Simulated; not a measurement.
## Run report: C2H4B2, molecular dynamics (part 1 of 2)

The run: molecular dynamics of C2H4B2, SMILES BB1C=C1. Method and program: RKS PBE/def2-SVP.

The geometry comes from this level: PBE0-D4/def2-TZVP. Figures and captions count atoms from 1; the log counts them from 0 in places.

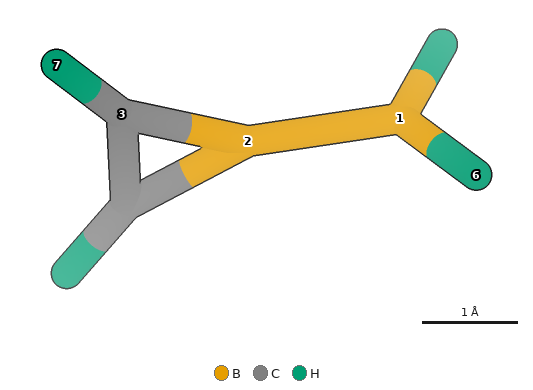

*The structure as given in the input (stick view, seen at a tilt; atoms are numbered from 1 in the order of the input).*

**Summary**

```tsv
quantity	value
outcome	finished
mean temperature over the second half	550 K
trajectory	50 steps, 50 fs
ensemble	nvt_nose_hoover
temperature in the input	1000 K
time step	1 fs
potential energy (last step)	−3480.8309 eV
SCF solution under orbital rotations (last step)	stable
largest force (length of the vector) (last step)	3.723 eV/Å
dipole moment (last step)	1.74 D
hardware	2 threads of Arm Neoverse V2, 23 GiB of memory available, shared host
wall time	40 s (CPU time 75 s)
peak memory	0.13 GiB
```

So short a trajectory is not equilibrated. The temperature stays far from the 1000 K of the thermostat over the second half: the run isn't equilibrated.

**The input**
```yaml
crystal:
  periodic: [false, false, false]
  atoms:
    - {symbol: B, position_ang: [-0.654939, 1.445643, -0.560343]}
    - {symbol: B, position_ang: [-0.013831, 0.047975, -0.028086]}
    - {symbol: C, position_ang: [0.770844, -0.777271, 0.927515]}
    - {symbol: C, position_ang: [0.250166, -1.412512, -0.112859]}
    - {symbol: H, position_ang: [-1.750032, 1.802182, -0.229851]}
    - {symbol: H, position_ang: [-0.055961, 2.170737, -1.302663]}
    - {symbol: H, position_ang: [1.367584, -0.941374, 1.813442]}
    - {symbol: H, position_ang: [0.178267, -2.392381, -0.562954]}
basis:
  gaussian: {orbitals: def2-SVP}
hamiltonian: {xc: {name: PBE}}
md: {timestep: 1 fs, n_steps: 50, ensemble: nvt_nose_hoover, temperature: 1000, initial_velocities: maxwell_boltzmann, seed: 810}
```

Launched with:
```bash
dft run in.yaml --threads 2 --pin off --events-out ev --progress --plain --max-ram 4352MiB
```

**The program's output**
```
Functional definition: PBE
  name "PBE"
  cite "Perdew, Burke & Ernzerhof, Phys. Rev. Lett. 77, 3865 (1996) doi:10.1103/PhysRevLett.77.3865"
  parent pbe
  parameter kappa = 0.804
  parameter beta = 0.06672455060314922
  exchange = pbe_x(kappa = kappa, mu = beta*pi^2/3)
  correlation = pbe_c(beta = beta)
856 factors; their error is unknown
mean field evaluation 1: about -3474.5534 eV, gradient 4.6e1 eV
mean field evaluation 2: about -3466.3865 eV, gradient 7.0e1 eV
mean field evaluation 4: about -3481.1733 eV, gradient 3.7e0 eV
mean field evaluation 8: about -3481.2200 eV, gradient 2.3e-1 eV
mean field evaluation 16: about -3481.1874 eV, gradient 8.4e-5 eV
mean field -3481.18736004 eV, -127.9312758480 hartree, gradient 1.8e-5 eV, S^2 0.000000; 0 other end points of the search recorded, 0 dependent functions left out
the calculation of the forces begins
reference -3481.18739337 eV, -127.9312770728 hartree; 13, 13 occupied and 63, 63 virtual orbitals, 856 factors
md step     0: t =     0.00 fs  T =  1000.0 K  F+E_penalty+E_count = -3481.18736004 eV  E_kin = 0.775560 eV  conserved = -3480.41180005 eV  (26 SCF iters)
these checks for a lower state are left out or cut short: starts, cluster_reference, orbital_swaps, neighbouring_geometries, increment
856 factors; their error is unknown
mean field -3481.16956977 eV, -127.9306220675 hartree, gradient 1.5e-5 eV, S^2 0.000000; 0 other end points of the search recorded, 0 dependent functions left out
the calculation of the forces begins
reference -3481.16960316 eV, -127.9306232948 hartree; 13, 13 occupied and 63, 63 virtual orbitals, 856 factors
md step     1: t =     1.00 fs  T =   978.1 K  F+E_penalty+E_count = -3481.16956977 eV  E_kin = 0.758541 eV  conserved = -3480.41102882 eV  (30 SCF iters)
[... from here on the SCF iterations and repeated set-up lines of each step are left out, up to the last step ...]
md step     2: t =     2.00 fs  T =   836.7 K  F+E_penalty+E_count = -3481.05625459 eV  E_kin = 0.648884 eV  conserved = -3480.40737595 eV  (30 SCF iters)
md step     3: t =     3.00 fs  T =   640.9 K  F+E_penalty+E_count = -3480.90069692 eV  E_kin = 0.497079 eV  conserved = -3480.40364624 eV  (29 SCF iters)
md step     4: t =     4.00 fs  T =   463.2 K  F+E_penalty+E_count = -3480.76053317 eV  E_kin = 0.359237 eV  conserved = -3480.40137237 eV  (29 SCF iters)
md step     5: t =     5.00 fs  T =   348.2 K  F+E_penalty+E_count = -3480.67116655 eV  E_kin = 0.270073 eV  conserved = -3480.40123673 eV  (30 SCF iters)
md step     6: t =     6.00 fs  T =   298.8 K  F+E_penalty+E_count = -3480.63452769 eV  E_kin = 0.231774 eV  conserved = -3480.40298391 eV  (30 SCF iters)
md step     7: t =     7.00 fs  T =   283.4 K  F+E_penalty+E_count = -3480.62455210 eV  E_kin = 0.219787 eV  conserved = -3480.40510467 eV  (31 SCF iters)
md step     8: t =     8.00 fs  T =   266.3 K  F+E_penalty+E_count = -3480.61170972 eV  E_kin = 0.206522 eV  conserved = -3480.40566233 eV  (29 SCF iters)
md step     9: t =     9.00 fs  T =   244.1 K  F+E_penalty+E_count = -3480.59244102 eV  E_kin = 0.189351 eV  conserved = -3480.40371822 eV  (29 SCF iters)
md step    10: t =    10.00 fs  T =   259.6 K  F+E_penalty+E_count = -3480.60108902 eV  E_kin = 0.201364 eV  conserved = -3480.40053547 eV  (31 SCF iters)
md step    11: t =    11.00 fs  T =   365.4 K  F+E_penalty+E_count = -3480.68356751 eV  E_kin = 0.283426 eV  conserved = -3480.40121383 eV  (29 SCF iters)
md step    12: t =    12.00 fs  T =   543.4 K  F+E_penalty+E_count = -3480.82667643 eV  E_kin = 0.421471 eV  conserved = -3480.40670423 eV  (30 SCF iters)
md step    13: t =    13.00 fs  T =   700.1 K  F+E_penalty+E_count = -3480.95081479 eV  E_kin = 0.542965 eV  conserved = -3480.40997469 eV  (29 SCF iters)
md step    14: t =    14.00 fs  T =   770.5 K  F+E_penalty+E_count = -3481.00341091 eV  E_kin = 0.597567 eV  conserved = -3480.40874449 eV  (29 SCF iters)
md step    15: t =    15.00 fs  T =   765.3 K  F+E_penalty+E_count = -3480.99618344 eV  E_kin = 0.593517 eV  conserved = -3480.40640668 eV  (30 SCF iters)
md step    16: t =    16.00 fs  T =   723.1 K  F+E_penalty+E_count = -3480.96153664 eV  E_kin = 0.560834 eV  conserved = -3480.40528537 eV  (30 SCF iters)
md step    17: t =    17.00 fs  T =   667.5 K  F+E_penalty+E_count = -3480.91724353 eV  E_kin = 0.517693 eV  conserved = -3480.40495167 eV  (29 SCF iters)
md step    18: t =    18.00 fs  T =   609.5 K  F+E_penalty+E_count = -3480.87055939 eV  E_kin = 0.472729 eV  conserved = -3480.40401684 eV  (30 SCF iters)
md step    19: t =    19.00 fs  T =   566.9 K  F+E_penalty+E_count = -3480.83588237 eV  E_kin = 0.439652 eV  conserved = -3480.40317692 eV  (30 SCF iters)
md step    20: t =    20.00 fs  T =   549.6 K  F+E_penalty+E_count = -3480.82348369 eV  E_kin = 0.426283 eV  conserved = -3480.40490767 eV  (31 SCF iters)
md step    21: t =    21.00 fs  T =   526.1 K  F+E_penalty+E_count = -3480.80780372 eV  E_kin = 0.408005 eV  conserved = -3480.40827727 eV  (30 SCF iters)
md step    22: t =    22.00 fs  T =   443.8 K  F+E_penalty+E_count = -3480.74360757 eV  E_kin = 0.344210 eV  conserved = -3480.40860885 eV  (30 SCF iters)
md step    23: t =    23.00 fs  T =   309.0 K  F+E_penalty+E_count = -3480.63321725 eV  E_kin = 0.239660 eV  conserved = -3480.40337121 eV  (30 SCF iters)
md step    24: t =    24.00 fs  T =   217.5 K  F+E_penalty+E_count = -3480.55666605 eV  E_kin = 0.168682 eV  conserved = -3480.39824734 eV  (31 SCF iters)
md step    25: t =    25.00 fs  T =   254.6 K  F+E_penalty+E_count = -3480.58724340 eV  E_kin = 0.197478 eV  conserved = -3480.40046300 eV  (31 SCF iters)
md step    26: t =    26.00 fs  T =   386.6 K  F+E_penalty+E_count = -3480.69450188 eV  E_kin = 0.299845 eV  conserved = -3480.40598219 eV  (30 SCF iters)
md step    27: t =    27.00 fs  T =   512.6 K  F+E_penalty+E_count = -3480.79405653 eV  E_kin = 0.397583 eV  conserved = -3480.40872409 eV  (30 SCF iters)
md step    28: t =    28.00 fs  T =   570.3 K  F+E_penalty+E_count = -3480.83696183 eV  E_kin = 0.442270 eV  conserved = -3480.40810001 eV  (30 SCF iters)
md step    29: t =    29.00 fs  T =   564.4 K  F+E_penalty+E_count = -3480.82832446 eV  E_kin = 0.437692 eV  conserved = -3480.40529407 eV  (29 SCF iters)
md step    30: t =    30.00 fs  T =   543.6 K  F+E_penalty+E_count = -3480.80852623 eV  E_kin = 0.421583 eV  conserved = -3480.40286951 eV  (29 SCF iters)
md step    31: t =    31.00 fs  T =   551.8 K  F+E_penalty+E_count = -3480.81353241 eV  E_kin = 0.427971 eV  conserved = -3480.40278072 eV  (30 SCF iters)
md step    32: t =    32.00 fs  T =   594.1 K  F+E_penalty+E_count = -3480.84612665 eV  E_kin = 0.460732 eV  conserved = -3480.40400983 eV  (30 SCF iters)
md step    33: t =    33.00 fs  T =   647.9 K  F+E_penalty+E_count = -3480.88777573 eV  E_kin = 0.502509 eV  conserved = -3480.40543891 eV  (30 SCF iters)
md step    34: t =    34.00 fs  T =   684.0 K  F+E_penalty+E_count = -3480.91579357 eV  E_kin = 0.530515 eV  conserved = -3480.40716132 eV  (30 SCF iters)
md step    35: t =    35.00 fs  T =   671.7 K  F+E_penalty+E_count = -3480.90577738 eV  E_kin = 0.520962 eV  conserved = -3480.40847742 eV  (30 SCF iters)
md step    36: t =    36.00 fs  T =   596.4 K  F+E_penalty+E_count = -3480.84425919 eV  E_kin = 0.462541 eV  conserved = -3480.40708271 eV  (30 SCF iters)
md step    37: t =    37.00 fs  T =   493.3 K  F+E_penalty+E_count = -3480.75879662 eV  E_kin = 0.382563 eV  conserved = -3480.40309930 eV  (27 SCF iters)
md step    38: t =    38.00 fs  T =   432.9 K  F+E_penalty+E_count = -3480.70932180 eV  E_kin = 0.335724 eV  conserved = -3480.40178071 eV  (29 SCF iters)
md step    39: t =    39.00 fs  T =   442.3 K  F+E_penalty+E_count = -3480.71759846 eV  E_kin = 0.343036 eV  conserved = -3480.40403158 eV  (30 SCF iters)
md step    40: t =    40.00 fs  T =   487.7 K  F+E_penalty+E_count = -3480.75316129 eV  E_kin = 0.378250 eV  conserved = -3480.40579167 eV  (30 SCF iters)
md step    41: t =    41.00 fs  T =   527.6 K  F+E_penalty+E_count = -3480.78366453 eV  E_kin = 0.409168 eV  conserved = -3480.40696406 eV  (29 SCF iters)
md step    42: t =    42.00 fs  T =   533.0 K  F+E_penalty+E_count = -3480.78623786 eV  E_kin = 0.413397 eV  conserved = -3480.40701055 eV  (29 SCF iters)
md step    43: t =    43.00 fs  T =   501.0 K  F+E_penalty+E_count = -3480.75771257 eV  E_kin = 0.388572 eV  conserved = -3480.40501255 eV  (29 SCF iters)
md step    44: t =    44.00 fs  T =   466.0 K  F+E_penalty+E_count = -3480.72634985 eV  E_kin = 0.361432 eV  conserved = -3480.40242428 eV  (29 SCF iters)
md step    45: t =    45.00 fs  T =   476.2 K  F+E_penalty+E_count = -3480.73133153 eV  E_kin = 0.369320 eV  conserved = -3480.40115606 eV  (30 SCF iters)
md step    46: t =    46.00 fs  T =   555.5 K  F+E_penalty+E_count = -3480.79223247 eV  E_kin = 0.430806 eV  conserved = -3480.40241179 eV  (29 SCF iters)
md step    47: t =    47.00 fs  T =   678.1 K  F+E_penalty+E_count = -3480.88898444 eV  E_kin = 0.525918 eV  conserved = -3480.40630275 eV  (30 SCF iters)
md step    48: t =    48.00 fs  T =   769.3 K  F+E_penalty+E_count = -3480.96156294 eV  E_kin = 0.596606 eV  conserved = -3480.41087932 eV  (30 SCF iters)
md step    49: t =    49.00 fs  T =   748.9 K  F+E_penalty+E_count = -3480.94363393 eV  E_kin = 0.580817 eV  conserved = -3480.41159602 eV  (30 SCF iters)
these checks for a lower state are left out or cut short: starts, cluster_reference, orbital_swaps, neighbouring_geometries, increment
856 factors; their error is unknown
mean field -3480.83081995 eV, -127.9181732413 hartree, gradient 1.9e-5 eV, S^2 0.000000; 0 other end points of the search recorded, 0 dependent functions left out
the calculation of the forces begins
reference -3480.83085311 eV, -127.9181744598 hartree; 13, 13 occupied and 63, 63 virtual orbitals, 856 factors
856 factors; their error is unknown
mean field evaluation 416: about -3480.8612 eV, gradient 8.5e-1 eV
mean field -3480.83081995 eV, -127.9181732413 hartree, gradient 2.4e-5 eV, S^2 0.000000; 1 other end points of the search recorded, 0 dependent functions left out
the calculation of the forces begins
reference -3480.83085311 eV, -127.9181744598 hartree; 13, 13 occupied and 63, 63 virtual orbitals, 856 factors
md step    50: t =    50.00 fs  T =   614.6 K  F+E_penalty+E_count = -3480.83081995 eV  E_kin = 0.476646 eV  conserved = -3480.40555356 eV  (27 SCF iters)
```

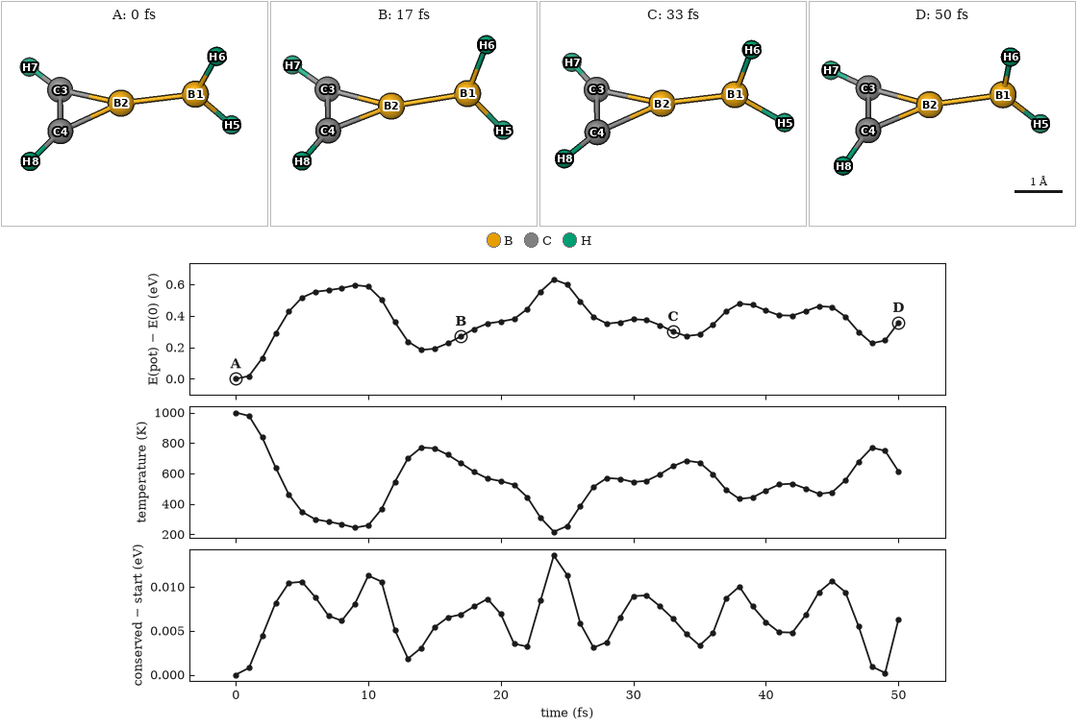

*Frames of the molecular dynamics (ball-and-stick, seen at a tilt) above the curves, on which the letters mark them.*

The trajectory kept here has 51 frames over 50 fs. The temperature starts at 1000 K, ranges from 217 to 1000 K and averages 550 K over the second half. The potential energy ends 0.357 eV above its first value. The conserved quantity stays within 0.014 eV. After an unweighted best fit of the last frame on the first, the root-mean-square displacement is 0.12 Å, and H6 has moved furthest (0.25 Å).

```
Total energy: -3480.83085311 eV, -127.9181744598 hartree
Atom 0 at    -0.659934     1.434755    -0.573236 Å, force    -1.057251    -1.116303     1.490550 eV/Å
Atom 1 at    -0.058380     0.046836    -0.000459 Å, force     0.165162    -0.035814     0.243260 eV/Å
Atom 2 at     0.785899    -0.741440     0.964671 Å, force    -1.185052    -1.814950    -3.026948 eV/Å
Atom 3 at     0.273724    -1.407117    -0.152512 Å, force     0.012504     0.883952     1.585655 eV/Å
Atom 4 at    -1.742974     1.839725    -0.219909 Å, force    -0.077869     0.360844    -0.280157 eV/Å
Atom 5 at     0.101333     1.908358    -1.277260 Å, force     0.986287     1.426810    -1.475979 eV/Å
Atom 6 at     1.399890    -1.107712     1.756554 Å, force     0.676000     0.090125     1.195758 eV/Å
Atom 7 at     0.052823    -2.363472    -0.669663 Å, force     0.480220     0.205336     0.267861 eV/Å
Dipole moment:     0.124512    -0.331980     0.073283 e Å
```

**Trajectory as extended XYZ (Å, eV, eV/Å), 25 of the 51 frames kept, from step=0 to step=50**
```
8
Properties=species:S:1:pos:R:3:forces:R:3 step=0 time_fs=0.0 energy=-3481.18736 temperature=1000.0
B    -0.6549    1.4456   -0.5603    0.1205  -0.2627   0.1000
B    -0.0138    0.0480   -0.0281   -0.3666   0.7991  -0.3044
C     0.7708   -0.7773    0.9275    0.3173   0.1204   0.5425
C     0.2502   -1.4125   -0.1129   -0.1605  -0.4624  -0.4123
H    -1.7500    1.8022   -0.2299   -0.4554   0.1558   0.1328
H    -0.0560    2.1707   -1.3027    0.2428   0.3076  -0.3093
H     1.3676   -0.9414    1.8134    0.3705  -0.0611   0.5641
H     0.1783   -2.3924   -0.5630   -0.0687  -0.5968  -0.3134
8
Properties=species:S:1:pos:R:3:forces:R:3 step=2 time_fs=2.0 energy=-3481.05625 temperature=836.7
B    -0.6455    1.4297   -0.5531    0.2252   1.7007  -1.3528
B    -0.0399    0.0464   -0.0432    0.5710   0.3781   0.7786
C     0.7819   -0.7954    0.9444    0.5507   0.8023   0.6477
C     0.2471   -1.3855   -0.1197    0.0864  -1.8801  -0.0668
H    -1.7523    1.8247   -0.2927   -0.3684   0.0049   0.2784
H    -0.0663    2.2613   -1.3496   -0.3141  -0.9476   0.8045
H     1.4523   -0.9625    1.8367   -0.6611   0.1320  -0.6818
H     0.1884   -2.4028   -0.5119   -0.0896  -0.1903  -0.4079
8
Properties=species:S:1:pos:R:3:forces:R:3 step=4 time_fs=4.0 energy=-3480.76053 temperature=463.2
B    -0.6355    1.4197   -0.5505   -0.5015   2.9878  -1.9319
B    -0.0639    0.0462   -0.0557    1.2518   0.0279   1.5630
C     0.7946   -0.8110    0.9632    0.1612   1.2077  -0.2529
C     0.2444   -1.3645   -0.1267    0.4763  -3.1650   0.4820
H    -1.7677    1.8471   -0.3451    0.0779  -0.2579   0.3279
H    -0.0872    2.3175   -1.3676   -0.3240  -1.4487   1.1614
H     1.5133   -0.9790    1.8364   -1.0427   0.1700  -0.9486
H     0.1951   -2.4198   -0.4762   -0.0990   0.4783  -0.4008
```
